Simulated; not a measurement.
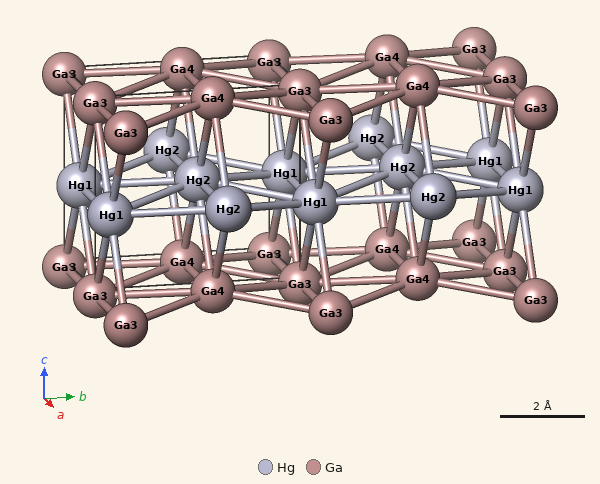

Fig. 1: The structure as given in the input (ball-and-stick view of the cell of the calculation, repeated 2 × 2 × 1, seen slightly off an axis; atoms are numbered from 1 in the order of the input).

## Two runs on GaHg

System: GaHg (Pmmn, 4 atoms in the cell).
Method of run 1: DFT PBE, scalar-relativistic, plane waves, PAW, no spin polarisation.

The structure was made by swapping elements on the sites of another compound; it need not be a known phase. Text and figures count atoms from 1; the logs count them from 0 in places.

Input file, run 1:
```yaml
crystal:
  lattice:
    - [3.0183579367, 0.0, 0.0]
    - [0.0, 5.0753433075, 0.0]
    - [0.0, 0.0, 4.7634522478]
  atoms:
    - { symbol: Hg, position: [0.5, 0.0, 0.463053299] }
    - { symbol: Hg, position: [0.0, 0.5, 0.536946701] }
    - { symbol: Ga, position: [0.0, 0.0, 0.9650972823] }
    - { symbol: Ga, position: [0.5, 0.5, 0.0349027177] }
basis:
  ecutwfc: 420
kpoints:
  mp_grid: { grid: [14, 8, 10] }
hamiltonian:
  xc: pbe
scf:
  occupations: { method: gaussian, width: 0.1 }
output:
  forces: true
  stress: true
  eigenvalues: true
  populations: true
```

Hardware: 1 thread of an Arm (aarch64) CPU, shared host.

Output, shortened to warnings, some set-up lines, iterations and results (run 1):
```
Basis set: ecut = 420 eV, 1437 PW (Γ), exchange–correlation on 48×72×64 points (8 copies of the dense FFT grid, shifted against one another)
Symmetry: 8 space group operations
k-points: 240 of 1120
Initial density: superposition of atomic densities (neutral atoms: chi_scale 0, normalization atom), corrected by the library's trained network
[...]
SCF iter   1: F=—  HF=-35191.782436 eV  |F-HF|=—  |Δ(HF+E_count)|=         —  Δρ=2.83e-3  dr2=4.77e-3  ethr=1.77e-3  ⟨swp⟩=5.8  Hψ=33632  notcnv=0  defer=29
SCF iter   2: F=—  HF=-35191.783248 eV  |F-HF|=—  |Δ(HF+E_count)|=   8.11e-4  Δρ=1.72e-3  dr2=1.99e-3  ethr=7.22e-6  ⟨swp⟩=2.0  Hψ=17083  notcnv=0  defer=43
SCF iter   3: F=—  HF=-35191.782998 eV  |F-HF|=—  |Δ(HF+E_count)|=   2.49e-4  Δρ=3.76e-4  dr2=2.54e-4  ethr=3.01e-6  ⟨swp⟩=2.6  Hψ=13964  notcnv=0  defer=43
SCF iter   4: F=—  HF=-35191.782966 eV  |F-HF|=—  |Δ(HF+E_count)|=   3.20e-5  Δρ=2.09e-4  dr2=5.73e-5  ethr=3.85e-7  ⟨swp⟩=2.0  Hψ=15030  notcnv=0  defer=43
SCF iter   5: F=—  HF=-35191.782917 eV  |F-HF|=—  |Δ(HF+E_count)|=   4.96e-5  Δρ=8.43e-5  dr2=6.68e-6  ethr=8.69e-8  ⟨swp⟩=2.0  Hψ=15125  notcnv=0  defer=43
SCF iter   6: F=—  HF=-35191.782916 eV  |F-HF|=—  |Δ(HF+E_count)|=   1.20e-6  Δρ=1.94e-5  dr2=3.39e-7  ethr=1.01e-8  ⟨swp⟩=2.0  Hψ=15186  notcnv=0  defer=43
SCF iter   7: F=-35191.782916 eV  HF=-35191.782916 eV  |F-HF|=4.45e-9  |Δ(HF+E_count)|=   5.46e-8  Δρ=3.32e-6  dr2=1.13e-8  ethr=1.52e-10  ⟨swp⟩=7.5  Hψ=42307  notcnv=0
SCF 1 converged in 7 iterations: F = -35191.782916 eV  dr2 = 1.13e-8
SCF converged after 7 iterations
Free energy (F): -35191.782916 eV
Harris-Foulkes:  -35191.782916 eV  (|F-HF|=4.45e-9)
Internal energy: -35191.773474 eV  (E = F + TS)
E sigma→0 (E₀):  -35191.778195 eV
Entropy (-TS):   -0.009441 eV (-2.360 meV/atom)
Fermi energy:    15.695797 eV
--- Per-component energies (eV) ---
  E_band       = -699.689401
  E_kinetic    = 1446.365455
  E_local      = -8069.871919  (includes V_loc(G=0)·N_el)
  E_nonlocal   = 986.822216
  E_hartree    = 3638.874741
  E_xc         = -585.195151
  E_vxc        = -648.456511  (∫ρ·V_xc dr)
  E_paw        = -23858.539766  (= ΣΔE_a)
  E_vpaw       = -1692.300307  (= ΣTr[D̂ρ^β])
  E_aug_tail   = 0.001631  (compensation charges beyond the density's cutoff)
  E_ewald      = -8750.230681
  E_smearing   = -0.009441  (= −TS)
  E_closure    = 0.000000  (closes the sum)
  Σ components = -35191.782916   (vs F -35191.782916, Δ=0.00e0)
--- Forces (eV/Å), atoms counted from 1 ---
  atom   1  Hg     0.00000000     0.00000000    -0.09317452
  atom   2  Hg     0.00000000     0.00000000     0.09317452
  atom   3  Ga     0.00000000     0.00000000     0.01527257
  atom   4  Ga     0.00000000     0.00000000    -0.01527257
  max |Σ_I F_I| component: 1.21e-17 eV/Å
--- Stress (GPa, compression-positive) ---
       17.012191       0.000000       0.000000
        0.000000      16.205057       0.000000
        0.000000       0.000000      16.881581
  P = ⅓ Tr σ = 16.6996 GPa (166.996 kbar)
--- Löwdin populations: 4 sites ---
  site symbol       q [e]
     0     Hg     19.0899
     1     Hg     19.0899
     2     Ga     13.6954
     3     Ga     13.6954
  spilling = 0.006508 (of n_electrons = 66.000000)
```

The input of run 2 differs as follows (lines with − go, lines with + come):
```diff
-  mp_grid: { grid: [14, 8, 10] }
+  mp_grid: { grid: [6, 4, 4] }
-  populations: true
```

Predict how the results change.

The free energy of run 2 is 14.1 meV per atom lower, which measures how much it depends on this numerical setting. The pressure goes from 16.70 to 16.42 GPa. The SCF takes 6 iterations against 7. The irreducible k-points go from 240 to 36.

Output, shortened to warnings, some set-up lines, iterations and results (run 2):
```
Basis set: ecut = 420 eV, 1437 PW (Γ), exchange–correlation on 48×72×64 points (8 copies of the dense FFT grid, shifted against one another)
Symmetry: 8 space group operations
k-points: 36 of 96
Initial density: superposition of atomic densities (neutral atoms: chi_scale 0, normalization atom), corrected by the library's trained network
[...]
SCF iter   1: F=—  HF=-35191.838844 eV  |F-HF|=—  |Δ(HF+E_count)|=         —  Δρ=3.33e-3  dr2=5.73e-3  ethr=1.77e-3  ⟨swp⟩=6.0  Hψ=5071  notcnv=0  defer=9
SCF iter   2: F=—  HF=-35191.839330 eV  |F-HF|=—  |Δ(HF+E_count)|=   4.86e-4  Δρ=1.86e-3  dr2=1.50e-3  ethr=8.68e-6  ⟨swp⟩=2.1  Hψ=2479  notcnv=0  defer=13
SCF iter   3: F=—  HF=-35191.839250 eV  |F-HF|=—  |Δ(HF+E_count)|=   7.99e-5  Δρ=3.75e-4  dr2=1.19e-4  ethr=2.27e-6  ⟨swp⟩=2.5  Hψ=2382  notcnv=0  defer=13
SCF iter   4: F=—  HF=-35191.839228 eV  |F-HF|=—  |Δ(HF+E_count)|=   2.17e-5  Δρ=1.73e-4  dr2=1.75e-5  ethr=1.81e-7  ⟨swp⟩=2.0  Hψ=2258  notcnv=0  defer=13
SCF iter   5: F=—  HF=-35191.839208 eV  |F-HF|=—  |Δ(HF+E_count)|=   2.05e-5  Δρ=5.14e-5  dr2=1.53e-6  ethr=2.66e-8  ⟨swp⟩=2.0  Hψ=2277  notcnv=0  defer=13
SCF iter   6: F=-35191.839208 eV  HF=-35191.839208 eV  |F-HF|=1.71e-8  |Δ(HF+E_count)|=   2.13e-7  Δρ=9.31e-6  dr2=3.63e-8  ethr=1.52e-10  ⟨swp⟩=6.4  Hψ=7160  notcnv=0
SCF 1 converged in 6 iterations: F = -35191.839208 eV  dr2 = 3.63e-8
SCF converged after 6 iterations
Free energy (F): -35191.839208 eV
Harris-Foulkes:  -35191.839208 eV  (|F-HF|=1.71e-8)
Internal energy: -35191.832304 eV  (E = F + TS)
E sigma→0 (E₀):  -35191.835756 eV
Entropy (-TS):   -0.006905 eV (-1.726 meV/atom)
Fermi energy:    15.629601 eV
--- Per-component energies (eV) ---
  E_band       = -699.748418
  E_kinetic    = 1446.206568
  E_local      = -8069.997072  (includes V_loc(G=0)·N_el)
  E_nonlocal   = 987.048245
  E_hartree    = 3639.093707
  E_xc         = -585.073512
  E_vxc        = -648.316461  (∫ρ·V_xc dr)
  E_paw        = -23858.881190  (= ΣΔE_a)
  E_vpaw       = -1692.873524  (= ΣTr[D̂ρ^β])
  E_aug_tail   = 0.001631  (compensation charges beyond the density's cutoff)
  E_ewald      = -8750.230681
  E_smearing   = -0.006905  (= −TS)
  E_closure    = 0.000000  (closes the sum)
  Σ components = -35191.839208   (vs F -35191.839208, Δ=0.00e0)
--- Forces (eV/Å), atoms counted from 1 ---
  atom   1  Hg     0.00000000     0.00000000    -0.09259506
  atom   2  Hg     0.00000000     0.00000000     0.09259506
  atom   3  Ga     0.00000000     0.00000000     0.02870337
  atom   4  Ga     0.00000000     0.00000000    -0.02870337
  max |Σ_I F_I| component: 0.00e0 eV/Å
--- Stress (GPa, compression-positive) ---
       16.591767       0.000000       0.000000
        0.000000      16.126458       0.000000
        0.000000       0.000000      16.532676
  P = ⅓ Tr σ = 16.4170 GPa (164.170 kbar)
```

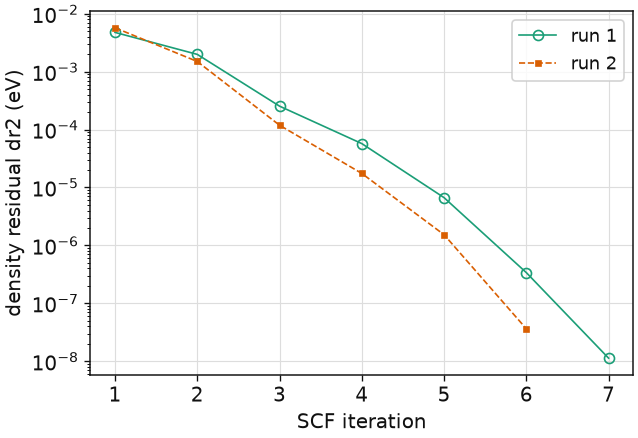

Fig. 2: Convergence of the two runs: density residual dr2 against the SCF iteration. Run 1 takes 7 iterations in all, and run 2 takes 6.

The two runs side by side:

```tsv
quantity	run 1	run 2
outcome	converged	converged
free energy per atom (eV)	−8797.9457	−8797.9598
energy per atom, smearing taken to zero (eV)	−8797.9445	−8797.9589
gap on the mesh (eV)	0.00	0.00
pressure (GPa)	16.70	16.42
largest force (eV/Å)	0.093	0.093
SCF iterations	7	6
irreducible k-points	240	36
plane waves at Γ	1437	1437
wall time (shared host)	45 s	5.7 s
```

For both runs: Spin–orbit coupling is left out, which matters for Hg. For run 1: The cell is under a pressure of 16.7 GPa at this level, so it is not at its equilibrium volume. For run 2: The cell is under a pressure of 16.4 GPa at this level, so it is not at its equilibrium volume.
